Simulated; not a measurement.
**Run report: Hf15RuO32, geometry relaxation (part 1 of 3)**

- system: Hf15RuO32 (defect cell, 48 atoms in the cell)
- method: DFT PBE, scalar-relativistic, plane waves, PAW, spin-polarised

The structure derives from a Materials Project entry. It belongs to a series of runs on one base structure; here: Ru on a Hf site (a), charge +0, atoms relaxed at the host's cell, started again with a moment of 2 μB.

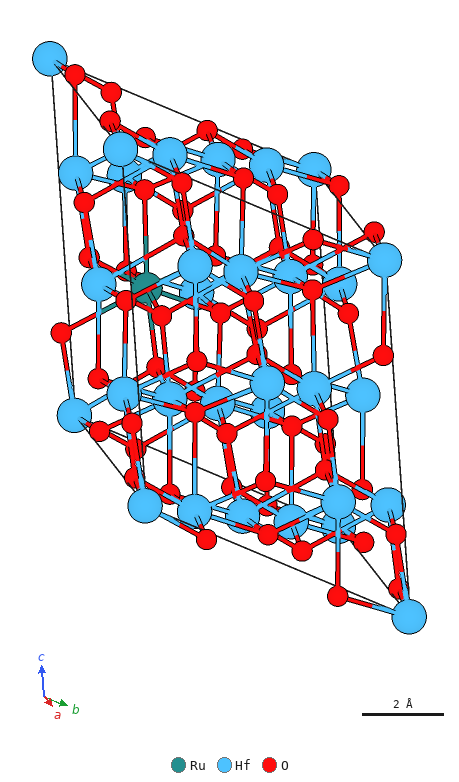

Figure 1. The input geometry (ball-and-stick view of the cell of the calculation, seen slightly off an axis). An atom can appear more than once, as a periodic image.

Summary

```tsv
quantity	value
outcome	converged
electrons treated	598
free energy	−259932.5772 eV
Fermi energy	16.338 eV
gap on the k-point mesh	1.43 eV
net moment of the cell	0.00 μB
integrated absolute moment	0.00 μB
final volume	547.07 Å³
largest force (length of the vector) at the end	0.006 eV/Å
hardware	4 threads of Oxide Virtual Turin-like (Zen 5), 32 GiB of memory available, shared host
wall time	1.9 min (CPU time 7 min)
peak memory	4.1 GiB
```

Remarks

The program warns: some starting moments were not kept. Spin–orbit coupling is left out, which matters for Hf.

The input
```yaml
crystal:
  lattice:
    - [0.0, 7.2086095624, 5.2639672426]
    - [7.2086095624, 0.0, -5.2639672426]
    - [-7.2086095624, 0.0, -5.2639672426]
  atoms:
    - { symbol: Ru, position: [0.25, 0.25, 0.5], spin: 2.0 }
    - { symbol: Hf, position: [0.7576569639, 0.0049349178, 0.2549349178] }
    - { symbol: Hf, position: [0.25, 0.4950650822, 0.2527220461] }
    - { symbol: Hf, position: [0.25, 0.0027220461, 0.7450650822] }
    - { symbol: Hf, position: [0.75, 0.75, 0.5] }
    - { symbol: Hf, position: [0.75, 0.25, 0.0] }
    - { symbol: Hf, position: [0.25, 0.75, 0.0] }
    - { symbol: Hf, position: [0.7423430361, 0.4972779539, 0.7472779539] }
    - { symbol: Hf, position: [0.5002767385, 0.2459936742, 0.2502740977] }
    - { symbol: Hf, position: [-0.0002767385, -0.0042830643, -2.6408e-06] }
    - { symbol: Hf, position: [0.4957195765, 0.4997259023, 2.6408e-06] }
    - { symbol: Hf, position: [0.5002767385, 0.0002740977, 0.4959936742] }
    - { symbol: Hf, position: [-0.0002767385, 0.7499973592, 0.2457169357] }
    - { symbol: Hf, position: [0.0042804235, 0.2540063258, 0.7542830643] }
    - { symbol: Hf, position: [0.4957195765, 0.7500026408, 0.7497259023] }
    - { symbol: Hf, position: [0.0042804235, 0.5042830643, 0.5040063258] }
    - { symbol: O, position: [0.25, 0.0328601647, 0.5174237591] }
    - { symbol: O, position: [0.7433057251, 0.7734590179, 0.2771712214] }
    - { symbol: O, position: [0.25, 0.2674237591, 0.2828601647] }
    - { symbol: O, position: [0.25, 0.777444167, 0.7771772023] }
    - { symbol: O, position: [0.7566942749, 0.5338654963, 0.5301532927] }
    - { symbol: O, position: [0.7433057251, 0.0271712214, 0.0234590179] }
    - { symbol: O, position: [0.25, 0.5271772023, 0.027444167] }
    - { symbol: O, position: [0.7566942749, 0.2801532927, 0.7838654963] }
    - { symbol: O, position: [0.5133080858, 0.2332039319, 0.4832039319] }
    - { symbol: O, position: [-0.0133080858, 0.9698958461, 0.2198958461] }
    - { symbol: O, position: [0.4891181738, 0.4625276375, 0.2183798101] }
    - { symbol: O, position: [0.4891181738, 0.9683798101, 0.7125276375] }
    - { symbol: O, position: [0.0108818262, 0.7292616363, 0.4734094637] }
    - { symbol: O, position: [0.0108818262, 0.2234094637, 0.9792616363] }
    - { symbol: O, position: [0.4985663533, 0.7219088611, 0.9719088611] }
    - { symbol: O, position: [0.0014336467, 0.4733425078, 0.7233425078] }
    - { symbol: O, position: [0.4845635945, 0.4671398353, 0.7171398353] }
    - { symbol: O, position: [0.0154364055, 0.2325762409, 0.4825762409] }
    - { symbol: O, position: [0.5037122035, 0.7265409821, 0.4698467073] }
    - { symbol: O, position: [0.5037122035, 0.2198467073, 0.9765409821] }
    - { symbol: O, position: [-0.0037122035, 0.9661345037, 0.7228287786] }
    - { symbol: O, position: [-0.0037122035, 0.4728287786, 0.2161345037] }
    - { symbol: O, position: [0.5002669647, 0.9728227977, 0.2228227977] }
    - { symbol: O, position: [-0.0002669647, 0.722555833, 0.972555833] }
    - { symbol: O, position: [0.25, 0.2667960681, 0.7801041539] }
    - { symbol: O, position: [0.7558521726, 0.0374723625, 0.5265905363] }
    - { symbol: O, position: [0.25, 0.5301041539, 0.5167960681] }
    - { symbol: O, position: [0.25, 0.0266574922, 0.0280911389] }
    - { symbol: O, position: [0.7441478274, 0.7707383637, 0.7816201899] }
    - { symbol: O, position: [0.7558521726, 0.2765905363, 0.2874723625] }
    - { symbol: O, position: [0.25, 0.7780911389, 0.2766574922] }
    - { symbol: O, position: [0.7441478274, 0.5316201899, 0.0207383637] }
  host:
    lattice:
      - [3.6043047812, 0.0, 0.0]
      - [0.0, 3.6043047812, 0.0]
      - [0.0, 0.0, 5.2639672426]
    atoms:
      - { symbol: Hf, position: [0.5, 0.5, 0.5] }
      - { symbol: Hf, position: [0.0, 0.0, 0.0] }
      - { symbol: O, position: [0.0, 0.5, 0.6932520961] }
      - { symbol: O, position: [0.5, 0.0, 0.8067479039] }
      - { symbol: O, position: [0.5, 0.0, 0.3067479039] }
      - { symbol: O, position: [0.0, 0.5, 0.1932520961] }
basis:
  ecutwfc: 420
  xc_grid: 2
kpoints:
  mp_grid: { grid: [2, 2, 2], shift: [0.5, 0.5, 0.5] }
hamiltonian:
  xc: pbe
scf:
  occupations: { method: gaussian, width: 0.01 }
output:
  forces: true
  stress: false
  eigenvalues: true
  populations: true
  charged_corrections: { defect_position: [0.25, 0.25, 0.5] }
  write_density: true
  write_potential: true
  elf: true
  volumetric_format: npy
magnetization:
  spin_polarized: true
relax:
  adjacent_minimum: "off"
  f_tol: 0.025
  max_steps: 45
```

Launch command:
```bash
dft run input.yaml --threads 4 --pin off --max-ram 10240MiB --backend cpu --events-out ev --progress --plain --runs-dir out
```

The program's output
```
Engine: dft, x86_64-unknown-linux-gnu
Pseudopotentials: kind: paw
Pseudopotential: Ru, paw, valence charge 16, recommended cutoff 420 eV (normal), Ru.paw
Pseudopotential: Hf, paw, valence charge 26, recommended cutoff 420 eV (normal), Hf.paw
Pseudopotential: O, paw, valence charge 6, recommended cutoff 420 eV (normal), O.paw
Functional definition: PBE
  parameter kappa = 0.804
  parameter beta = 0.06672455060314922
  exchange = pbe_x(kappa = kappa, mu = beta*pi^2/3)
  correlation = pbe_c(beta = beta)
Crystal: 48 atoms, lattice volume = 547.074 Å³
Basis set: ecut = 420 eV, 10705 PW (Γ), exchange–correlation on 120×120×120 points (8 copies of the dense FFT grid, shifted against one another)
Bands: 360, of which v1, the nominal top of the filled ones, is band 299 counted from 1 (298 counted from 0)
Symmetry: 8 space group operations
Space group: I-42m (ITA 121), of the structure as read, at distance tolerance 8.2e-5 Å
Magnetic group: BNS 121.327 (UNI 987), of the structure as read, at distance tolerance 8.2e-5 Å
k-points: 3 of 8 (time reversal used)
Non-local potential: Ru, projectors of the file, l = 0: 3, l = 1: 2, l = 2: 2, l = 3: 1
Non-local potential: Hf, projectors of the file, l = 0: 3, l = 1: 2, l = 2: 2, l = 3: 3
Non-local potential: O, projectors of the file, l = 0: 2, l = 1: 2, l = 2: 1
PAW form: soft (Blöchl's): semilocal exchange-correlation on the pseudo side does not see the compensation charge
PAW one-centre angular grid: Ru, 590 points (default); XC on 64 Gauss nodes
PAW one-centre angular grid: Hf, 590 points (default); XC on 64 Gauss nodes
PAW one-centre angular grid: O, 110 points (default); XC on 64 Gauss nodes
Initial density: superposition of atomic densities (chi_scale 0.1, normalization cell, long waves kept (reshape's long-wave potential 0.35 eV rms))
Starting moments: Σ|m| = 2 μB on 1 of 48 sites
Initial wavefunctions: pseudopotential atomic-orbital guess
Functional: x = pbe(κ = 0.804, μ = 0.2195149727645171), c = pbe(β = 0.06672455060314922)
SCF iter   1: F=—  HF=-259939.397594 eV  |F-HF|=—  |Δ(HF+E_count)|=         —  Δρ=6.18e-2 (↑6.18e-2 ↓5.63e-2)  dr2=1.73e2  dr2_m=2.89e-1  M=2.000 μB ∫|m|=2.238 μB  β_m=0.30  ethr=3.10e-3  ⟨swp⟩=5.0  Hψ=6357  notcnv=0  defer=154
Mixer restart at iter 1: flushing history
preconditioner: auto → Resta (q_TF=auto, 2.769 Å⁻¹)  ε∞=5.1  [insulator: Δε(μ)=0.053 eV  Ē_g=18.687 eV  σ=0.010 eV  W_gap=1.00  n_scr=200 (ndim 8)  ℏωp=37.7 eV  f_vac=0.003  D(μ)=0.07/eV (n_scr^D=0)  ε∞_Penn≈5.1]
spin=Collinear: Resta preconditioning applied to the charge; magnetization (m = ρ↑ − ρ↓) channel mixes plain (no charge-response kernel on spin).
SCF iter   2: F=—  HF=-259935.985102 eV  |F-HF|=—  |Δ(HF+E_count)|=    3.41e0  Δρ=2.97e-2 (↑2.97e-2 ↓2.90e-2)  dr2=2.00e1  dr2_m=6.40e-2  M=1.456 μB ∫|m|=1.615 μB  β_m=0.36  ethr=3.10e-3  ⟨swp⟩=4.0  Hψ=4363  notcnv=0  defer=329
preconditioner: auto → Kerker (q_TF=auto, 2.769 Å⁻¹)  [metal: Δε(μ)=0.001 eV  Ē_g=18.102 eV  σ=0.010 eV  W_gap=0.07  n_scr=200 (ndim 8)  ℏωp=37.6 eV  f_vac=0.006  D(μ)=157.54/eV (n_scr^D=3488)]
spin=Collinear: Kerker preconditioning applied to the charge; magnetization (m = ρ↑ − ρ↓) channel mixes plain (no charge-response kernel on spin).
SCF iter   3: F=—  HF=-259932.770388 eV  |F-HF|=—  |Δ(HF+E_count)|=    3.21e0  Δρ=2.11e-2 (↑1.94e-2 ↓2.11e-2)  dr2=7.21e0  dr2_m=2.08e-1  M=0.696 μB ∫|m|=1.156 μB  β_m=0.65  ethr=3.10e-3  ⟨swp⟩=3.0  Hψ=2566  notcnv=0  defer=321
SCF iter   4: F=—  HF=-259932.332000 eV  |F-HF|=—  |Δ(HF+E_count)|=   4.38e-1  Δρ=9.45e-3 (↑4.46e-3 ↓9.45e-3)  dr2=1.02e0  dr2_m=8.21e-2  M=0.000 μB ∫|m|=0.421 μB  β_m=0.69  ethr=1.21e-3  ⟨swp⟩=3.2  Hψ=4282  notcnv=0  defer=323
SCF iter   5: F=—  HF=-259932.539988 eV  |F-HF|=—  |Δ(HF+E_count)|=   2.08e-1  Δρ=4.26e-3 (↑3.48e-3 ↓4.26e-3)  dr2=3.50e-1  dr2_m=1.81e-2  M=0.000 μB ∫|m|=0.242 μB  β_m=0.75  ethr=1.70e-4  ⟨swp⟩=3.7  Hψ=4187  notcnv=0  defer=322
SCF iter   6: F=—  HF=-259932.562024 eV  |F-HF|=—  |Δ(HF+E_count)|=   2.20e-2  Δρ=1.72e-3 (↑1.43e-3 ↓1.72e-3)  dr2=7.70e-2  dr2_m=2.43e-3  M=0.000 μB ∫|m|=0.114 μB  β_m=0.71  ethr=5.85e-5  ⟨swp⟩=3.0  Hψ=4124  notcnv=0  defer=334
preconditioner: auto → Resta (q_TF=auto, 2.769 Å⁻¹)  ε∞=5.5  [insulator: Δε(μ)=1.354 eV  Ē_g=17.695 eV  σ=0.010 eV  W_gap=1.00  n_scr=200 (ndim 8)  ℏωp=37.6 eV  f_vac=0.051  D(μ)=0.00/eV (n_scr^D=0)  ε∞_Penn≈5.5]
spin=Collinear: Resta preconditioning applied to the charge; magnetization (m = ρ↑ − ρ↓) channel mixes plain (no charge-response kernel on spin).
SCF iter   7: F=—  HF=-259932.565408 eV  |F-HF|=—  |Δ(HF+E_count)|=         —  Δρ=9.94e-4 (↑7.40e-4 ↓9.94e-4)  dr2=1.48e-2  dr2_m=7.47e-4  M=0.000 μB ∫|m|=0.030 μB  β_m=0.71  ethr=1.29e-5  ⟨swp⟩=3.3  Hψ=4084  notcnv=0  defer=333
Mixer restart at iter 7: flushing history
SCF iter   8: F=—  HF=-259932.572323 eV  |F-HF|=—  |Δ(HF+E_count)|=   6.92e-3  Δρ=5.79e-4 (↑5.79e-4 ↓4.94e-4)  dr2=6.46e-3  dr2_m=1.45e-4  M=0.000 μB ∫|m|=0.016 μB  β_m=0.73  ethr=2.48e-6  ⟨swp⟩=2.0  Hψ=3984  notcnv=0  defer=333
SCF iter   9: F=—  HF=-259932.575216 eV  |F-HF|=—  |Δ(HF+E_count)|=   2.89e-3  Δρ=3.38e-4 (↑2.93e-4 ↓3.38e-4)  dr2=2.42e-3  dr2_m=3.66e-5  M=0.000 μB ∫|m|=0.009 μB  β_m=0.75  ethr=1.08e-6  ⟨swp⟩=2.0  Hψ=4135  notcnv=0  defer=333
SCF iter  10: F=—  HF=-259932.576994 eV  |F-HF|=—  |Δ(HF+E_count)|=   1.78e-3  Δρ=1.10e-4 (↑1.01e-4 ↓1.10e-4)  dr2=2.32e-4  dr2_m=2.96e-6  M=0.000 μB ∫|m|=0.000 μB  β_m=0.79  ethr=4.04e-7  ⟨swp⟩=2.0  Hψ=3987  notcnv=0  defer=333
SCF iter  11: F=—  HF=-259932.577157 eV  |F-HF|=—  |Δ(HF+E_count)|=   1.63e-4  Δρ=6.67e-5 (↑6.01e-5 ↓6.67e-5)  dr2=8.29e-5  dr2_m=5.14e-7  M=0.000 μB ∫|m|=0.001 μB  β_m=0.81  ethr=3.89e-8  ⟨swp⟩=2.0  Hψ=3954  notcnv=0  defer=333
SCF iter  12: F=—  HF=-259932.577190 eV  |F-HF|=—  |Δ(HF+E_count)|=   3.36e-5  Δρ=3.43e-5 (↑3.43e-5 ↓2.88e-5)  dr2=2.06e-5  dr2_m=5.99e-8  M=0.000 μB ∫|m|=0.000 μB  β_m=0.82  ethr=1.39e-8  ⟨swp⟩=2.0  Hψ=3870  notcnv=0  defer=333
SCF iter  13: F=-259932.577189 eV  HF=-259932.577192 eV  |F-HF|=2.48e-6  |Δ(HF+E_count)|=   1.47e-6  Δρ=1.22e-5 (↑1.22e-5 ↓1.17e-5)  dr2=2.82e-6  dr2_m=1.78e-8  M=0.000 μB ∫|m|=0.000 μB  ethr=2.61e-9  ⟨swp⟩=16.3  Hψ=22416  notcnv=0
WARN: the starting moments were not kept: the SCF closed with an absolute magnetisation of 2.2e-4 μB, where they sum to 2 μB in size (1 site). That is at most 0.1 of that sum. Measured as dr2_m measures the in/out step, that magnetisation stands 6.1e-9 eV from none, at or under the dr2_threshold of 1.6e-5 eV: it is no larger than a step whose dr2_m would equal this threshold. The system may hold no moment; this SCF shows only that its start led to no more than that. To try another start: raise the starting moments (crystal.atoms[].spin, magnetization.per_species, magnetization.initial_magnetization, or on a non-collinear deck that types none of these the spinor_matrix: blocks that start its atoms; where the total moment is fixed, keep their sum and leave initial_magnetization as it is; typed ones take the place of any that the run laid by itself, positive ones on a crystal's lanthanoids without a Hubbard term where scf.initial_density.shell_occupations: [] is typed) or, if the notice of its spin-set hold's release reads "site moments contracting" or "site moments show no strong build", lengthen the hold (scf.mixing.spin_hold: { on: { confirm: 4 } }). Each may lead to a state that holds a moment. A second SCF, from the converged charge density, with the starting moments and any scf.initial_density.shell_occupations laid on it anew, would have followed, and was not run: the deck does not ask for one (magnetization.retry_lost_moments is false, the default). To let it run, set magnetization.retry_lost_moments: true and run the deck again, where that key's refused combinations let it; where memory then withholds it, that run's warning says so.
SCF 1 converged in 13 iterations: F = -259932.577189 eV  dr2 = 2.82e-6
  greatest PAW one-centre occupation: 0.999 electrons in one spin orbital (limit 2), on the Hf atom at site 7 (counted from 0), in its partial waves of l = 0
relax step   1: F+E_penalty+E_count = -259932.57718943 eV  Δ(F+E_penalty+E_count) = +0.000e0 eV  max|allowed force component| = 5.479e-3 eV/Å  Δτ_max = 0.0000 Å  (13 SCF iters, dr2 threshold 1.56e-5 eV, accepted)
Initial density: handed on by an earlier stage of this run
Starting moments: Σ|m| = 2 μB on 1 of 48 sites; this step starts from the density that it was given
Initial wavefunctions: those handed on with the density
iter 1 solved again at ethr=3.43e-10 eV; its pass at ethr=3.10e-3 eV (dr2=2.05e-6 eV) is discarded
SCF iter   1: F=—  HF=-259932.577192 eV  |F-HF|=—  |Δ(HF+E_count)|=         —  Δρ=1.14e-5 (↑1.11e-5 ↓1.14e-5)  dr2=2.05e-6  dr2_m=2.04e-8  M=0.000 μB ∫|m|=0.000 μB  β_m=0.65  ethr=3.43e-10  ⟨swp⟩=1.0  Hψ=5016  notcnv=0
preconditioner: auto → Resta (q_TF=auto, 2.769 Å⁻¹)  ε∞=5.5  [insulator: Δε(μ)=1.433 eV  Ē_g=17.659 eV  σ=0.010 eV  W_gap=1.00  n_scr=200 (ndim 8)  ℏωp=37.6 eV  f_vac=0.063  D(μ)=0.00/eV (n_scr^D=0)  ε∞_Penn≈5.5]
spin=Collinear: Resta preconditioning applied to the charge; magnetization (m = ρ↑ − ρ↓) channel mixes plain (no charge-response kernel on spin).
SCF iter   2: F=—  HF=-259932.577192 eV  |F-HF|=—  |Δ(HF+E_count)|=   1.09e-7  Δρ=6.05e-6 (↑6.05e-6 ↓5.20e-6)  dr2=6.11e-7  dr2_m=6.39e-9  M=0.000 μB ∫|m|=0.000 μB  β_m=0.39  ethr=3.43e-10  ⟨swp⟩=2.0  Hψ=3924  notcnv=0
SCF iter   3: F=—  HF=-259932.577191 eV  |F-HF|=—  |Δ(HF+E_count)|=   1.69e-7  Δρ=2.53e-6 (↑2.53e-6 ↓2.14e-6)  dr2=1.37e-7  dr2_m=5.19e-9  M=0.000 μB ∫|m|=0.000 μB  β_m=0.70  ethr=1.02e-10  ⟨swp⟩=2.0  Hψ=3564  notcnv=0
SCF iter   4: F=-259932.577192 eV  HF=-259932.577192 eV  |F-HF|=1.46e-9  |Δ(HF+E_count)|=   1.74e-7  Δρ=1.12e-6 (↑1.12e-6 ↓1.10e-6)  dr2=2.85e-8  dr2_m=1.03e-10  M=0.000 μB ∫|m|=0.000 μB  ethr=1.67e-11  ⟨swp⟩=6.8  Hψ=14779  notcnv=0
the starting moments were not kept: the SCF closed with an absolute magnetisation of 1.7e-5 μB, where they sum to 2 μB in size (1 site). That is at most 0.1 of that sum. Measured as dr2_m measures the in/out step, that magnetisation stands 3.4e-11 eV from none, at or under the dr2_threshold of 1.0e-7 eV: it is no larger than a step whose dr2_m would equal this threshold.
SCF 2 converged in 4 iterations: F = -259932.577192 eV  dr2 = 2.85e-8
relax step   2: F+E_penalty+E_count = -259932.57719165 eV  Δ(F+E_penalty+E_count) = -2.214e-6 eV  max|allowed force component| = 5.638e-3 eV/Å  Δτ_max = 0.0000 Å  (4 SCF iters, accepted)
```

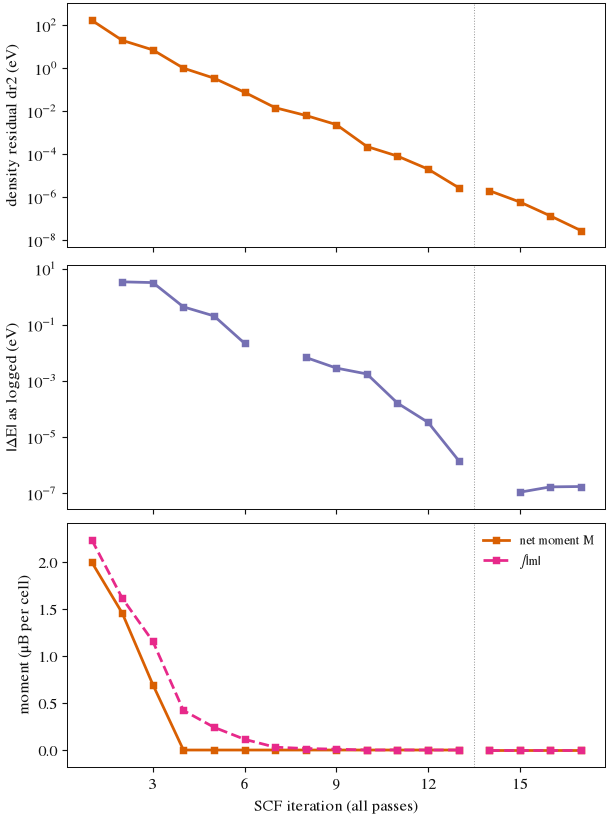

Figure 2. Convergence of the self-consistent field: density residual dr2, size of the energy change and magnetic moment against the SCF iteration. The dotted lines part the SCF passes of the relaxation: geometry steps, rejected trials and re-solves on a re-selected basis. The passes take 13 and 4 iterations. The net moment goes from 2.0 to 0.0 μB per cell, and ∫|m| falls to zero.

```
SCF converged after 4 iterations
Magnetization: 0.0000 μB (299.0000 up, 299.0000 down)
Absolute magnetization: 0.0000 μB (∫|ρ↑−ρ↓|, with the PAW one-centre terms)
Spin contamination: 0.0000 ħ² per cell (⟨S²⟩ above its minimum at these occupations)
Per-site moments (μB) at R_I (Å): [(-2.701892735160358e-6, 0.8213097325842387), (-8.92840033125067e-8, 0.8660598610256556), (-8.928400334626981e-8, 0.8660598610256558), (-8.928400345195802e-8, 0.8660598610256559), (-8.1839079502083e-9, 0.8436633534817056), (-8.183907561338628e-9, 0.8436633534817053), (-1.335147202549394e-8, 0.8566143291522049), (-8.928400352818834e-8, 0.8660598610256558), (-5.615983907287221e-8, 0.8522694092477711), (-5.615983908986198e-8, 0.8522694092477716), (-5.615983924174668e-8, 0.8522694092477705), (-5.615983923322738e-8, 0.8522694092477708), (-5.6159839492487004e-8, 0.8522694092477714), (-5.6159839109494413e-8, 0.8522694092477711), (-5.615983944425709e-8, 0.8522694092477711), (-5.615983926558161e-8, 0.8522694092477706), (1.5790547976169262e-6, 0.8213097325842387), (2.306144158293003e-8, 0.8436633534817058), (1.5790547974545713e-6, 0.8213097325842389), (3.925212548319454e-8, 0.8566143291522049), (2.3061441660707357e-8, 0.8436633534817066), (2.3061441620725185e-8, 0.8436633534817062), (3.925212567226803e-8, 0.8566143291522068), (2.3061441838660465e-8, 0.8436633534817053), (2.1900515085928796e-7, 0.8588405900611212), (2.1900515089623864e-7, 0.8588405900611206), (9.821621508308636e-8, 0.8529684784103841), (9.821621515608994e-8, 0.8529684784103835), (9.82162152096159e-8, 0.8529684784103844), (9.821621522970726e-8, 0.8529684784103841), (6.685544982962046e-8, 0.8522694092477705), (6.685544970242039e-8, 0.8522694092477706), (1.5790547977002962e-6, 0.8213097325842389), (1.5790547975682834e-6, 0.821309732584239), (2.3061441637346942e-8, 0.8436633534817056), (2.3061441657319764e-8, 0.8436633534817061), (2.3061441654292118e-8, 0.8436633534817058), (2.3061441871486298e-8, 0.8436633534817056), (3.925212547951186e-8, 0.8566143291522057), (3.925212524750725e-8, 0.8566143291522065), (2.190051509861649e-7, 0.8588405900611212), (9.821621535562272e-8, 0.8529684784103838), (2.190051511287536e-7, 0.8588405900611215), (6.685544985348106e-8, 0.8522694092477711), (9.821621545137668e-8, 0.8529684784103841), (9.821621520842364e-8, 0.8529684784103841), (6.68554498176088e-8, 0.8522694092477708), (9.821621554326892e-8, 0.8529684784103838)]
Free energy (F): -259932.577192 eV
Harris-Foulkes:  -259932.577192 eV  (|F-HF|=1.46e-9)
Internal energy: -259932.577192 eV  (E = F + TS)
E sigma→0 (E₀):  -259932.577192 eV
Fermi energy:    16.337924 eV
```
